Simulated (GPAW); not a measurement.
**Energy-loss spectra of TaF3 at finite momentum**

What would EELS show for TaF3 at finite q?

Method: DFT, RPBE, plane-wave PAW (GPAW data sets), scalar-relativistic, RPA, finite momentum transfer, in GPAW 26.7.0.

## (1) The starting structure

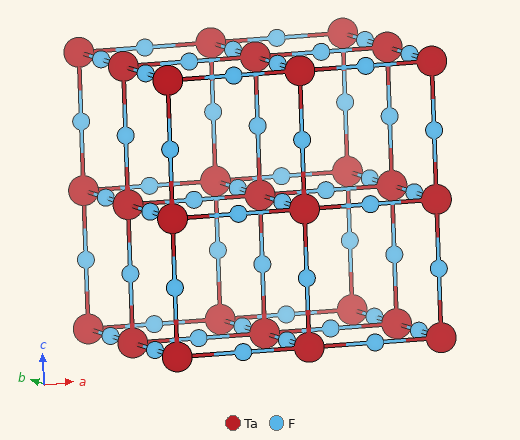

The cell as given, from a free direction (tantalum red, fluorine blue). 2×2×2 cells are drawn. Some periodic images of atoms are drawn too.

Coordinates:

```
Ta F
1.0
     3.90120    0.00000    0.00000
     0.00000    3.90120    0.00000
     0.00000    0.00000    3.90120
Ta F
1 3
Direct
  0.00000 0.00000 0.00000
  0.00000 0.00000 0.50000
  0.00000 0.50000 0.00000
  0.50000 0.00000 0.00000
```

## (2) Ground state

First the ground state: is it a metal or has it a gap?

This step: DFT, RPBE, plane-wave PAW (GPAW data sets), scalar-relativistic, ground state (GPAW 26.7.0).

gs.py

```python
from ase import Atoms
from ase.dft.bandgap import bandgap
from gpaw import GPAW, PW, FermiDirac

atoms = Atoms(['Ta', 'F', 'F', 'F'],
              cell=[[3.90120000, 0.00000000, 0.00000000],
                    [0.00000000, 3.90120000, 0.00000000],
                    [0.00000000, 0.00000000, 3.90120000]],
              scaled_positions=[[0.00000000, 0.00000000, 0.00000000],
                                [0.00000000, 0.00000000, 0.50000000],
                                [0.00000000, 0.50000000, 0.00000000],
                                [0.50000000, 0.00000000, 0.00000000]],
              pbc=[True, True, True])
atoms.calc = GPAW(mode=PW(450), xc='RPBE', kpts={'size': (6, 6, 6), 'gamma': True},
                  occupations=FermiDirac(0.05), maxiter=150, txt='gs.txt')
print('energy (eV)', atoms.get_potential_energy())
print('Fermi level (eV)', atoms.calc.get_fermi_level())
print('valence electrons', atoms.calc.get_number_of_electrons())
print('gap (eV)', bandgap(atoms.calc, output=None)[0])
print('direct gap (eV)', bandgap(atoms.calc, direct=True, output=None)[0])
atoms.calc.write('gs.gpw')
```

Launch:

```sh
$ OMP_NUM_THREADS=1 python gs.py
```

Numbers of over 12 decimals in the logs are rounded to 6 here.

Log:

```text
__  _  _
 | _ |_)|_||  |
 |__||  | ||/\| - 26.7.0

Versions:
  Python: 3.12.14
  ASE:    3.29.0
  Numpy:  2.5.5
  Scipy:  1.18.1
  Libxc:  7.0.0

Input parameters:
  mode=PW(ecut=450.000000),
  kpts=MonkhorstPack(size=(6, 6, 6), gamma=True),
  maxiter=150,
  occupations=Occupations(name='fermi-dirac', width=0.05, fixmagmom=False),
  xc=XC(name='RPBE')

Diagonalizing LCAO Hamiltonian
Converting LCAO to pw mode
[...]
| band index |      eig [eV] | occ [0-2] |
|          0 |       -62.391 |     2.000 |
|        ... |               |           |
|         12 |        -1.648 |     2.000 |
|         13 |        -1.599 |     2.000 |
[...]
|         23 |        17.233 |     0.000 |
|         24 |        17.233 |     0.000 |

No gap
No difference between direct/indirect transitions

--- standard output ---
energy (eV) -21.434459
Fermi level (eV) 7.704654
valence electrons 34.0
gap (eV) 0.0
direct gap (eV) 0.0
[key lines of the parts left out:]
Converged in 9 steps
Free energy:     -21.446145
dipole moment: (-37.149739, -37.149739, -37.149739)  # |e|*Ang
```

Run time: 8.8 s. Hardware: 1 thread of Arm Neoverse V2, shared host; peak memory 0.15 GiB.

This step gave:

```
energy       : -21.43 eV
Fermi energy : 7.705 eV
electrons    : 34
```

There are states at the Fermi level within the smearing, so the occupations stay smeared.

## (3) Bands for the response

The response needs many more empty bands than the density does.

This step: DFT, RPBE, plane-wave PAW (GPAW data sets), scalar-relativistic, bands at fixed density (GPAW 26.7.0).

nscf.py

```python
from ase.dft.bandgap import bandgap
from gpaw import GPAW, FermiDirac

calc = GPAW('gs.gpw').fixed_density(kpts={'size': (8, 8, 8), 'gamma': True}, nbands=53, convergence={'bands': 47},
                                    occupations=FermiDirac(0.05), txt='nscf.txt')
print('gap (eV)', bandgap(calc, output=None)[0])
print('direct gap (eV)', bandgap(calc, direct=True, output=None)[0])
print('top band over the Fermi level (eV)', min(calc.get_eigenvalues(kpt=k)[46] for k in range(len(calc.get_ibz_k_points()))) - calc.get_fermi_level())
calc.write('full.gpw', mode='all')
```

Launch:

```sh
$ OMP_NUM_THREADS=1 python nscf.py
```

Log:

```text
Diagonalizing LCAO Hamiltonian
Converting LCAO to pw mode
convergence criteria:
- Maximum integral of absolute [eigenst]ate change: 4e-08 eV^2 / valence electron
maximum number of iterations: 150

SCF iterations
|iter     |      energy | eigst |  dens |
|iter:   1||             | +3.27 |       |
|iter:   2||             | +2.00 |       |
|iter:   3||             | +0.90 |       |
[...]
|iter:  12||             | -6.79 |       |
|iter:  13||             | -7.27 |       |
|iter:  14||             | -7.73c|       |
SCF steps: 14
  __  _  _
 | _ |_)|_||  |
 |__||  | ||/\| - 26.7.0

Versions:
  Python: 3.12.14
  ASE:    3.29.0
  Numpy:  2.5.5
  Scipy:  1.18.1
  Libxc:  7.0.0

Input parameters:
  mode=PW(ecut=450.000000),
  convergence={'bands': 47},
  gpts=array([20, 20, 20]),
  kpts=MonkhorstPack(size=(8, 8, 8), gamma=True),
  maxiter=150,
  nbands=53,
  occupations=Occupations(name='fermi-dirac', width=0.05, fixmagmom=False),
  parallel={},
  xc=XC(name='RPBE')

--- standard output ---
gap (eV) 0.0
direct gap (eV) 0.0
top band over the Fermi level (eV) 28.860725
```

It took 37 s on 1 thread; peak memory 0.19 GiB.

## (4) Loss at finite momentum

The inverse dielectric function at finite momentum is what electrons and inelastic X-rays measure.

This step: DFT, RPBE, plane-wave PAW (GPAW data sets), scalar-relativistic, RPA, finite momentum transfer (GPAW 26.7.0).

eels.py

```python
import numpy as np
from gpaw.response.df import DielectricFunction

df = DielectricFunction('full.gpw', frequencies={'type': 'nonlinear', 'domega0': 0.03, 'omega2': 8},
                        ecut=50,
                        eta=0.1,
                        nbands=47,
                        txt='df.txt')
for i, q_c in enumerate([[0.1250000000, 0.1250000000, 0.0000000000], [0.3750000000, 0.3750000000, 0.0000000000], [0.5000000000, 0.5000000000, 0.0000000000], [0.7500000000, 0.7500000000, 0.0000000000], [1.0000000000, 1.0000000000, 0.0000000000]]):
    df.get_eels_spectrum(xc='RPA', q_c=np.array(q_c), filename=f'eels_{i}.csv')
```

Launch:

```sh
$ OMP_NUM_THREADS=1 python eels.py
```

Log:

```text
Using integrator: PointIntegrator
NonLinearFrequencyDescriptor(from 0.000 to 102.839 eV, 543 points)
Nonperiodic BCs:  [False False False]
Using integrator: PointIntegrator
NonLinearFrequencyDescriptor(from 0.000 to 102.839 eV, 543 points)
Nonperiodic BCs:  [False False False]
Using integrator: PointIntegrator

Calculating chi0 body with:
    Ground state adapter containing:
    Number of spins: 1
    Number of kpoints: 512
    Number of irreducible kpoints: 35
    Number of completely occupied states: 16
    Number of partially occupied states: 20

    Linear response parametrization:
    q_c: [0.125, 0.125, 0.0]
    Number of frequency points: 543
    Planewave cutoff: 50.0
    Number of bands: 47
    Number of planewaves: 45
    Broadening (eta): 0.1

Integrating chi0 body.

Symmetries of q_c:
    Direct symmetries (Uq -> q): 4
    Indirect symmetries (TUq -> q): 0
In total 4 allowed symmetries.

180 groups of equivalent kpoints. 64.84375% reduction.

Integral kind: spectral function
```

Run time: 39 s. Hardware: 1 thread; peak memory 0.3 GiB.

Numbers from this step:

* centre of weight of the strongest loss peak in the window: 3.599 eV

The loss function −Im 1/ε(q,E) has structure finer than the step of the table below, so its rows give means over 2.5 eV, whole bins alone (the curve runs from 0 to 28.7 eV). Peaks (eV: height): q = 0.28 Å⁻¹ 3.59: 5.13, 15.73: 1.18, 22.02: 1.15; q = 0.85 Å⁻¹ 3.68: 1.77, 22.30: 0.839; q = 1.14 Å⁻¹ 3.76: 0.723, 18.27: 0.464, 19.21: 0.543, 22.87: 0.734; q = 1.71 Å⁻¹ 3.55: 0.0922, 12.83: 0.191, 23.45: 0.478.

The momentum lies along (0.71, 0.71, 0.00); shown as far as the bands summed reach, 29 eV; sum at mesh points, not converged in k. Loss function −Im 1/ε(q,E) against energy loss; means over each step:

```tsv
energy loss (eV)	q = 0.28 Å⁻¹	q = 0.85 Å⁻¹	q = 1.14 Å⁻¹	q = 1.71 Å⁻¹
2.5	0.647	0.219	0.106	0.0321
5.0	0.219	0.191	0.111	0.0187
7.5	0.0275	0.0317	0.0322	0.0190
10.0	0.192	0.164	0.124	0.0766
12.5	0.221	0.226	0.234	0.158
15.0	0.638	0.251	0.166	0.112
17.5	0.586	0.484	0.327	0.156
20.0	0.585	0.535	0.471	0.262
22.5	0.837	0.699	0.619	0.370
25.0	0.507	0.437	0.382	0.283
```

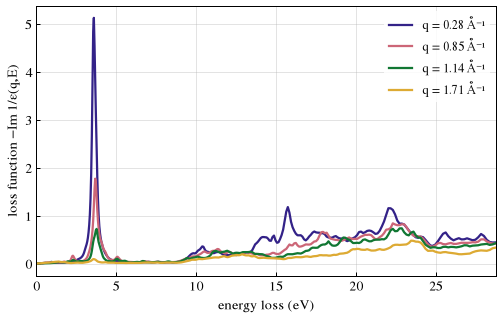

Loss function −Im 1/ε(q,E), plotted against energy loss.

## (5) Loss with ALDA

ALDA on top of RPA lets exchange and correlation respond too.

This step: DFT, RPBE, plane-wave PAW (GPAW data sets), scalar-relativistic, linear-response TDDFT with the ALDA kernel, finite momentum transfer (GPAW 26.7.0).

eels.py

```python
import numpy as np
from gpaw.response.df import DielectricFunction

df = DielectricFunction('full.gpw', frequencies={'type': 'nonlinear', 'domega0': 0.03, 'omega2': 8},
                        ecut=50,
                        eta=0.1,
                        nbands=47,
                        txt='df.txt')
for i, q_c in enumerate([[0.0000000000, 0.2500000000, 0.0000000000], [0.0000000000, 0.5000000000, 0.0000000000]]):
    df.get_eels_spectrum(xc='ALDA', q_c=np.array(q_c), filename=f'eels_{i}.csv')
```

Launch:

```sh
$ OMP_NUM_THREADS=1 python eels.py
```

Log:

```text
Using integrator: PointIntegrator
NonLinearFrequencyDescriptor(from 0.000 to 102.839 eV, 543 points)
Nonperiodic BCs:  [False False False]
Using integrator: PointIntegrator
NonLinearFrequencyDescriptor(from 0.000 to 102.839 eV, 543 points)
Nonperiodic BCs:  [False False False]
Using integrator: PointIntegrator

Calculating chi0 body with:
    Ground state adapter containing:
    Number of spins: 1
    Number of kpoints: 512
    Number of irreducible kpoints: 35
    Number of completely occupied states: 16
    Number of partially occupied states: 20

    Linear response parametrization:
    q_c: [0.0, 0.25, 0.0]
    Number of frequency points: 543
    Planewave cutoff: 50.0
    Number of bands: 47
    Number of planewaves: 40
    Broadening (eta): 0.1

Integrating chi0 body.

Symmetries of q_c:
    Direct symmetries (Uq -> q): 8
    Indirect symmetries (TUq -> q): 0
In total 8 allowed symmetries.

120 groups of equivalent kpoints. 76.5625% reduction.

Integral kind: spectral function
```

Wall time 17 s (1 thread); peak memory 0.7 GiB.

Read-outs, printed or worked out from the files:

| Item | Value |
| --- | --- |
| centre of weight of the strongest loss peak in the window | 3.443 eV |

The loss function −Im 1/ε(q,E) has structure finer than the step of the table below, so its rows give means over 2 eV, whole bins alone (the curve runs from 0 to 28.7 eV). Peaks (eV: height): q = 0.40 Å⁻¹ 3.4: 4.85, 22.3: 1.19; q = 0.81 Å⁻¹ 3.3: 2.30, 22.4: 0.810.

The momentum lies along (0.00, 1.00, 0.00); shown as far as the bands summed reach, 29 eV; sum at mesh points, not converged in k. Loss function −Im 1/ε(q,E) against energy loss; means over each step:

```tsv
energy loss (eV)	q = 0.40 Å⁻¹	q = 0.81 Å⁻¹
2	0.0663	0.0734
4	0.876	0.479
6	0.0210	0.0230
8	0.0295	0.0267
10	0.209	0.207
12	0.207	0.209
14	0.278	0.177
16	0.576	0.284
18	0.613	0.525
20	0.557	0.463
22	0.840	0.627
24	0.581	0.544
26	0.563	0.445
```

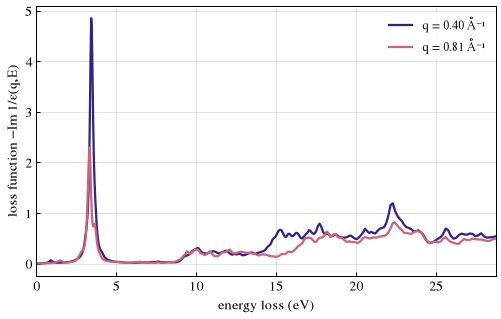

Loss function −Im 1/ε(q,E) against energy loss.

## (6) Outcome

```yaml
centre_of_weight_of_the_strongest_loss_peak_in_the_window: 3.60 eV
centre_of_weight_of_the_strongest_loss_peak_in_the_window: 3.44 eV
```

At q = 0.28 Å⁻¹ the loss function has distinct maxima near 3.6 eV, 15.7 eV, 22.1 eV and 25.6 eV. Heights and fine structure depend on the k-mesh and the broadening typed. Spin-orbit coupling is left out although heavy atoms are present. The run has no spin polarisation; a magnetic or correlated state could open a gap and remove the low-energy features. The window ends at 29 eV, and stronger loss can lie above it. 

[Machine, clock and banner lines and Python warnings are left out of the logs.]

[Logs are printed without paths, hosts, clocks, repeated set-up lines and the standing remarks that a program may print on its own settings, such as how far it seeks lower states.]

[Hosts, paths, dates, database ids (printed as entryN), source tags and the programs' standing remarks are cut or masked in the printed files.]
